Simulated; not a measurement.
**H₂: geometry relaxation**

H₂, computed with RKS PBE0-D4/def2-TZVP.

Figures and captions count atoms from 1; the log counts them from 0 in places.

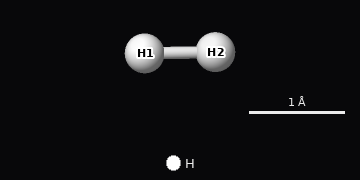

**Figure 1.** The starting structure (ball-and-stick view, seen at a tilt; atoms are numbered from 1 in the order of the input). Bond lengths as drawn: H–H 0.75 Å.

**Input file**
```yaml
crystal:
  periodic: [false, false, false]
  atoms:
    - {symbol: H, position_ang: [3.047840, 0.297794, -1.422974]}
    - {symbol: H, position_ang: [2.328384, 0.332417, -1.221433]}
basis:
  gaussian: {orbitals: def2-TZVP}
hamiltonian: {xc: pbe0, dispersion: d4}
relax: {f_tol: 0.005, max_steps: 200}
```

Hardware: 4 threads of Intel Xeon @ 2.50GHz, 180 GiB of memory available, shared host.

Run as:
```bash
dft run in.yaml --threads 4 --pin off --events-out ev --progress --plain --max-ram 9574MiB
```

**What the program printed**
```
Functional definition: PBE0
  name "PBE0"
  cite "Adamo & Barone, J. Chem. Phys. 110, 6158 (1999) doi:10.1063/1.478522"
  cite "Perdew, Burke & Ernzerhof, Phys. Rev. Lett. 77, 3865 (1996) doi:10.1103/PhysRevLett.77.3865"
  parent pbe
  parameter a = 0.25
  parameter kappa = 0.804
  parameter beta = 0.06672455060314922
  exchange = (1 - a)*pbe_x(kappa = kappa, mu = beta*pi^2/3) + a*exact_x
  correlation = pbe_c(beta = beta)
88 factors; their error is unknown
mean field evaluation 1: about -31.7048 eV, gradient 5.0e0 eV
mean field evaluation 2: about -31.7888 eV, gradient 7.3e-1 eV
mean field evaluation 4: about -31.7886 eV, gradient 6.0e-2 eV
mean field evaluation 8: about -31.7886 eV, gradient 1.7e-5 eV
mean field -31.78859145 eV, -1.1682091886 hartree, gradient 1.7e-5 eV, S^2 0.000000; 0 other end points of the search recorded, 0 dependent functions left out
the calculation of the forces begins
reference -31.78860732 eV, -1.1682097720 hartree; 1, 1 occupied and 11, 11 virtual orbitals, 88 factors
relax step   1: F+E_penalty+E_count = -31.79019862 eV  Δ(F+E_penalty+E_count) = +0.000e0 eV  max|allowed force component| = 6.344e-2 eV/Å  Δτ_max = 0.0000 Å  (15 SCF iters, accepted)
these checks for a lower state are left out or cut short: starts, cluster_reference, orbital_swaps, neighbouring_geometries, increment
88 factors; their error is unknown
mean field evaluation 16: about -31.7887 eV, gradient 7.6e-6 eV
mean field -31.78865271 eV, -1.1682114401 hartree, gradient 7.6e-6 eV, S^2 0.000000; 0 other end points of the search recorded, 0 dependent functions left out
the calculation of the forces begins
reference -31.78866858 eV, -1.1682120231 hartree; 1, 1 occupied and 11, 11 virtual orbitals, 88 factors
relax step   2: F+E_penalty+E_count = -31.79025927 eV  Δ(F+E_penalty+E_count) = -6.065e-5 eV  max|allowed force component| = 1.445e-3 eV/Å  Δτ_max = 0.0009 Å  (14 SCF iters, accepted)
88 factors; their error is unknown
mean field -31.78865271 eV, -1.1682114401 hartree, gradient 7.6e-6 eV, S^2 0.000000; 1 other end points of the search recorded, 0 dependent functions left out
the calculation of the forces begins
reference -31.78866858 eV, -1.1682120231 hartree; 1, 1 occupied and 11, 11 virtual orbitals, 88 factors
Total energy: -31.79027513 eV, -1.1682710628 hartree
Atom 0 at     3.046977     0.297836    -1.422732 Å, force    -0.001445     0.000070     0.000405 eV/Å
Atom 1 at     2.329247     0.332375    -1.221675 Å, force     0.001445    -0.000070    -0.000405 eV/Å
Dipole moment:    -0.000000     0.000000     0.000000 e Å
```

**Trajectory as extended XYZ (Å, eV, eV/Å), 2 frames, from step=1 to step=2**
```
2
Properties=species:S:1:pos:R:3:forces:R:3 step=1 energy=-31.79020
H     3.0478    0.2978   -1.4230   -0.0634   0.0031   0.0178
H     2.3284    0.3324   -1.2214    0.0634  -0.0031  -0.0178
2
Properties=species:S:1:pos:R:3:forces:R:3 step=2 energy=-31.79026
H     3.0470    0.2978   -1.4227   -0.0014   0.0001   0.0004
H     2.3292    0.3324   -1.2217    0.0014  -0.0001  -0.0004
```

**Results in brief**

```csv
quantity,value
outcome,converged
total energy,−31.7903 eV
mean-field energy,−31.7887 eV
dispersion energy,−0.0016 eV
SCF solution under orbital rotations,stable
largest force (length of the vector) at the end,0.002 eV/Å
dipole moment,0.00 D
peak memory,0.45 GiB
```

Run time: the PBE0-D4/def2-TZVP relaxation behind this (2 atoms in its input) took 0.45 s of wall time on 4 threads of Intel Xeon at 2.5 GHz. The machine was shared, and the program was a development build.
